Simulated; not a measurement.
**Single-point calculation, with input and output: C**

C (C2/m, 8 atoms in the cell), computed with DFT LDA, scalar-relativistic, plane waves, PAW, PAW set soft_1, no spin polarisation.

The structure derives from an entry of the Crystallography Open Database.

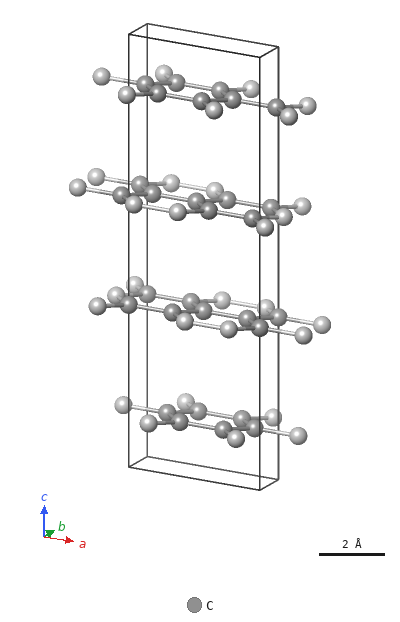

The structure (ball-and-stick view of the cell 2 times as large as that of the calculation, set on its symmetry axes, seen slightly off an axis; neighbours outside the cell are drawn fainter). Near neighbours in the crystal (not all of them lie inside the picture): C has 3 C at 1.41 Å.

## Input file
```yaml
crystal:
  lattice:
    - [-1.2226660053, -2.116453411, 0.0]
    - [1.2226660053, -2.116453411, 0.0]
    - [0.0, -1.8812919209, 13.4515291704]
  atoms:
    - { symbol: C, position: [0.2777408781, 0.2777408781, 0.125] }
    - { symbol: C, position: [0.666629767, 0.666629767, 0.375] }
    - { symbol: C, position: [0.0555186559, 0.0555186559, 0.625] }
    - { symbol: C, position: [0.4444075448, 0.4444075448, 0.875] }
    - { symbol: C, position: [0.6111480107, 0.6111480107, 0.125] }
    - { symbol: C, position: [3.68996e-05, 3.68996e-05, 0.375] }
    - { symbol: C, position: [0.3889257885, 0.3889257885, 0.625] }
    - { symbol: C, position: [-0.2221853226, -0.2221853226, 0.875] }
basis:
  ecutwfc: 520.0
kpoints:
  mp_grid: { grid: [15, 15, 3] }
hamiltonian:
  xc: lda
  pseudopotentials: { kind: paw, paw: { folder: soft_1 } }
scf:
  occupations: { method: gaussian, width: 0.03 }
output:
  forces: true
  stress: true
  eigenvalues: true
  write_density: true
  write_potential: true
  elf: true
  volumetric_format: npy
```

Command:
```bash
dft run input.yaml --threads 4 --pin off --max-ram 8192MiB --backend cpu --events-out ev --progress --plain --runs-dir out
```

## What the program printed
```
Warning: [file] the record states the generating functional pbe (its physics header spells it `PBE`), which answers neither for hamiltonian.xc's functional nor for the lda family's — results may be inconsistent (PPs are generated against a specific XC)
Engine: dft, aarch64-unknown-linux-gnu
Pseudopotentials: kind: paw
Pseudopotential: C, paw, valence charge 4, recommended cutoff 420 eV (normal), [file]
Functional definition: SPW92
  exchange = slater_x
  correlation = pw_c
Crystal: 8 atoms, lattice volume = 69.617 Å³
Basis set: ecut = 520 eV, 1887 PW (Γ)
Bands: 24, of which v1, the nominal top of the filled ones, is band 16 counted from 1 (15 counted from 0)
Symmetry: 4 space group operations
Space group: C2/m (ITA 12), of the structure as read, at distance tolerance 4.1e-5 Å
k-points: 184 of 675
Non-local potential: C, projectors of the file, l = 0: 2, l = 1: 2, l = 2: 1
PAW form: soft (Blöchl's): semilocal exchange-correlation on the pseudo side does not see the compensation charge
PAW frozen core: C, regenerated for the run's functional, and the local potential with it (the file was generated under x = pbe(κ = 0.804, μ = 0.2195149727645171), c = pbe(β = 0.06672455060314922))
PAW one-centre angular grid: C, 110 points (default); XC on 64 Gauss nodes
Initial density: superposition of atomic densities (chi_scale 0.1, normalization cell)
Initial wavefunctions: pseudopotential atomic-orbital guess
Functional: x = slater, c = lda
SCF iter   1: F=—  HF=-1948.952158 eV  |F-HF|=—  |Δ(HF+E_count)|=         —  Δρ=1.35e-1  dr2=1.09e1  ethr=3.10e-3  ⟨swp⟩=6.6  Hψ=22523  notcnv=0
preconditioner: auto → none  [insulator: Δε(μ)=0.099 eV  Ē_g=16.539 eV  σ=0.030 eV  W_gap=0.98  n_scr=10 (ndim 8)  ℏωp=25.2 eV  f_vac=0.000  D(μ)=0.01/eV (n_scr^D=0)  ε∞_Penn≈3.3]
SCF iter   2: F=—  HF=-1944.352226 eV  |F-HF|=—  |Δ(HF+E_count)|=    4.60e0  Δρ=4.95e-2  dr2=1.15e0  ethr=3.10e-3  ⟨swp⟩=3.0  Hψ=10452  notcnv=0  defer=590
SCF iter   3: F=—  HF=-1943.885280 eV  |F-HF|=—  |Δ(HF+E_count)|=   4.67e-1  Δρ=6.71e-3  dr2=9.84e-3  ethr=3.10e-3  ⟨swp⟩=2.1  Hψ=8993  notcnv=0  defer=571
SCF iter   4: F=—  HF=-1943.885272 eV  |F-HF|=—  |Δ(HF+E_count)|=   7.32e-6  Δρ=3.96e-4  dr2=2.40e-4  ethr=3.08e-5  ⟨swp⟩=2.3  Hψ=7755  notcnv=0  defer=572
SCF iter   5: F=—  HF=-1943.885199 eV  |F-HF|=—  |Δ(HF+E_count)|=   7.34e-5  Δρ=1.34e-4  dr2=4.92e-5  ethr=7.51e-7  ⟨swp⟩=2.0  Hψ=6632  notcnv=0  defer=571
SCF iter   6: F=—  HF=-1943.885187 eV  |F-HF|=—  |Δ(HF+E_count)|=   1.15e-5  Δρ=6.32e-5  dr2=1.98e-6  ethr=1.54e-7  ⟨swp⟩=2.1  Hψ=5741  notcnv=0  defer=571
SCF iter   7: F=—  HF=-1943.885188 eV  |F-HF|=—  |Δ(HF+E_count)|=   2.14e-7  Δρ=1.84e-5  dr2=8.22e-7  ethr=3.13e-10  ⟨swp⟩=17.1  Hψ=38762  notcnv=0
SCF iter   8: F=-1943.885187 eV  HF=-1943.885187 eV  |F-HF|=7.26e-10  |Δ(HF+E_count)|=   2.07e-7  Δρ=3.34e-6  dr2=4.53e-9  ethr=3.13e-10  ⟨swp⟩=8.1  Hψ=28691  notcnv=0
SCF 1 converged in 8 iterations: F = -1943.885187 eV  dr2 = 4.53e-9
  greatest PAW one-centre occupation: 0.671 electrons in one spin orbital (limit 2), on the C atom at site 4 (counted from 0), in its partial waves of l = 0
```

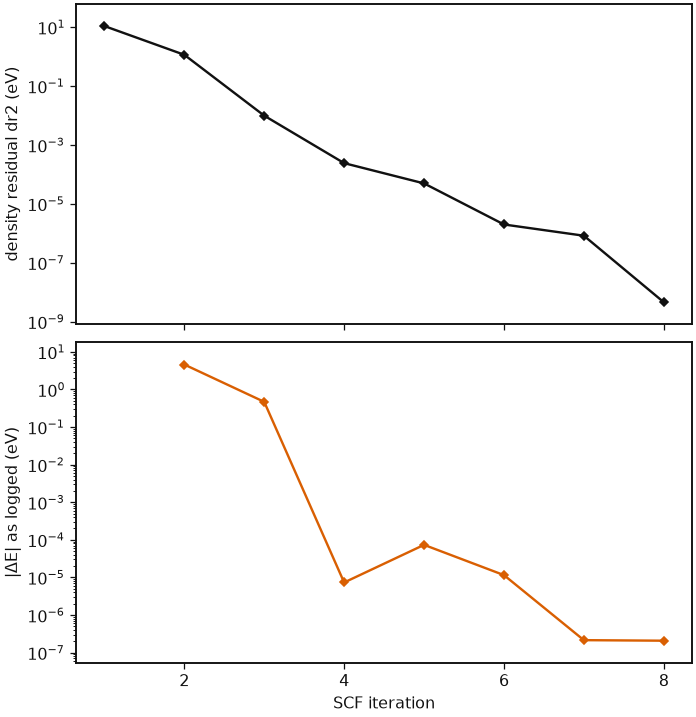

Convergence of the self-consistent field: density residual dr2 and size of the energy change against the SCF iteration. The residual falls at every step.

```
SCF converged after 8 iterations
Free energy (F): -1943.885187 eV
Harris-Foulkes:  -1943.885187 eV  (|F-HF|=7.26e-10)
Internal energy: -1943.885187 eV  (E = F + TS)
E sigma→0 (E₀):  -1943.885187 eV
Entropy (-TS):   -0.000001 eV (-0.000 meV/atom)
Fermi energy:    6.868340 eV
--- Per-component energies (eV) ---
  E_band       = -72.127862
  E_kinetic    = 712.673872
  E_local      = -1197.194461  (includes V_loc(G=0)·N_el)
  E_nonlocal   = 197.120789
  E_hartree    = 373.404064
  E_xc         = -373.015001
  E_vxc        = -461.321502  (∫ρ·V_xc dr)
  E_paw        = -741.751661  (= ΣΔE_a)
  E_vpaw       = -70.213708  (= ΣTr[D̂ρ^β])
  E_aug_tail   = -0.000011  (compensation charges beyond the density's cutoff)
  E_ewald      = -915.625438
  E_core_change = 0.502660  (= ΣΔE_core)
  E_smearing   = -0.000001  (= −TS)
  E_closure    = -0.000000  (closes the sum)
  Σ components = -1943.885187   (vs F -1943.885187, Δ=0.00e0)
--- Forces (eV/Å), atoms counted from 1 ---
  atom   1  C      0.00000000     0.00187073     0.03293969
  atom   2  C      0.00000000    -0.00220933     0.00119094
  atom   3  C      0.00000000    -0.00192261    -0.00046555
  atom   4  C      0.00000000    -0.01513595    -0.03093032
  atom   5  C      0.00000000     0.01513595     0.03093032
  atom   6  C      0.00000000     0.00192261     0.00046555
  atom   7  C      0.00000000     0.00220933    -0.00119094
  atom   8  C      0.00000000    -0.00187073    -0.03293969
  max |Σ_I F_I| component: 6.94e-18 eV/Å
--- Stress (GPa, compression-positive) ---
       -0.149397       0.000000       0.000000
        0.000000      -0.010895       0.120396
        0.000000       0.120396       0.454630
  P = ⅓ Tr σ = 0.0981 GPa (0.981 kbar)
--- Band table (eV; the first three rows and the last of 184) ---
  k-point 0: bands = ["-12.7555", "-12.6049", "-12.6044", "-12.4428", "-1.8679", "-0.9622", "-0.9583", "0.1513", "3.8797", "3.8835", "3.8945", "3.9037", "3.9060", "3.9073", "3.9086", "3.9132", "10.6594", "13.2931", "13.2997", "15.3324", "15.3355", "15.3431", "15.3679", "15.3757"]
  k-point 1: bands = ["-12.7360", "-12.6812", "-12.5253", "-12.4651", "-1.7542", "-1.4320", "-0.4395", "-0.0156", "3.8769", "3.8894", "3.8947", "3.8981", "3.9041", "3.9099", "3.9111", "3.9123", "11.0010", "11.9423", "14.8373", "15.3210", "15.3438", "15.3564", "15.3635", "15.3816"]
  k-point 2: bands = ["-12.6485", "-12.5059", "-12.4915", "-12.3382", "-1.7350", "-0.8774", "-0.7856", "0.2736", "3.4625", "3.4692", "3.4886", "3.4920", "3.6636", "3.6771", "3.6774", "3.6793", "10.7918", "13.2809", "13.5438", "15.3950", "15.4033", "15.4514", "15.4599", "15.8041"]
  k-point 183: bands = ["-7.2454", "-7.1684", "-7.1102", "-7.0278", "-6.4228", "-6.3620", "-6.3168", "-6.2533", "0.0534", "0.0657", "0.0966", "0.1090", "3.9210", "4.3853", "4.7522", "5.3024", "7.7806", "8.2782", "8.6805", "9.3008", "14.8788", "14.9532", "15.1685", "15.2513"]
```

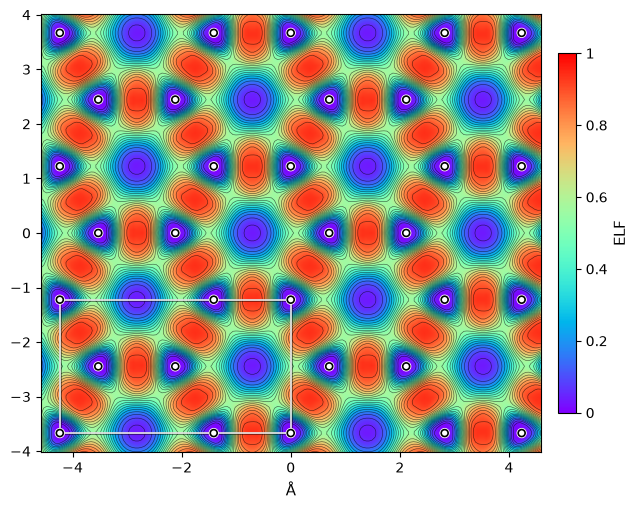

Electron localisation function on the (001) plane of the conventional cell. Circles mark the nuclei in the plane (C). The section cuts through C sites. C–C (1.41 Å): the ELF peaks at about 0.95 between the atoms, which marks a covalent bond. The fields are those of the smooth PAW valence density.

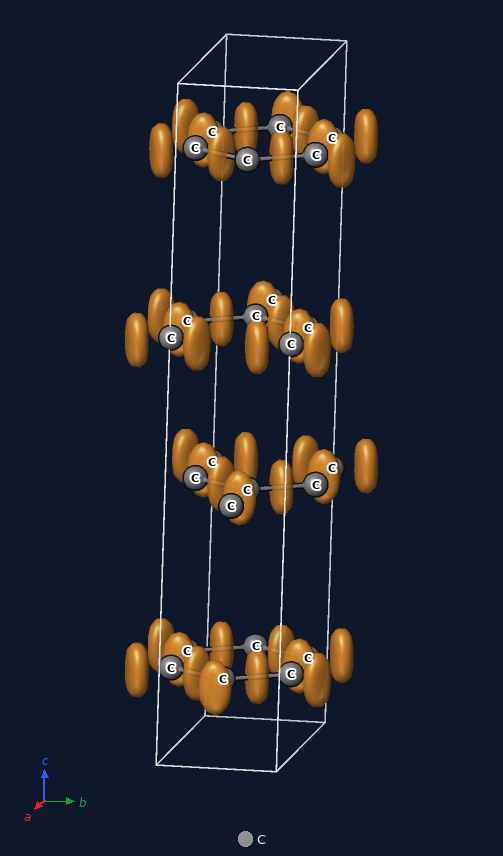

Isosurface of the ELF at 0.85 (orange), seen slightly off an axis. Core shells and regions of very low density are left out. Sticks mark near contacts. The outline is the cell set on symmetry axes. Values along the shortest contacts: C–C (1.41 Å): the ELF peaks at about 0.95 between the atoms, which marks localised, shared-pair bonding.

## Key numbers

```csv
quantity,value
outcome,converged
space group (tolerance 0.01 Å),C2/m (12)
electrons treated,32
free energy,−1943.8852 eV
Fermi energy,6.868 eV
gap on the k-point mesh,0.13 eV
pressure,0.10 GPa
largest force (length of the vector),0.034 eV/Å
hardware,"4 threads of Arm Neoverse N1, 98 GiB of memory available, shared host"
wall time,19 s (CPU time 72 s)
peak memory,0.58 GiB
```

## Notes

The program warns: the PAW datasets were made with another functional.
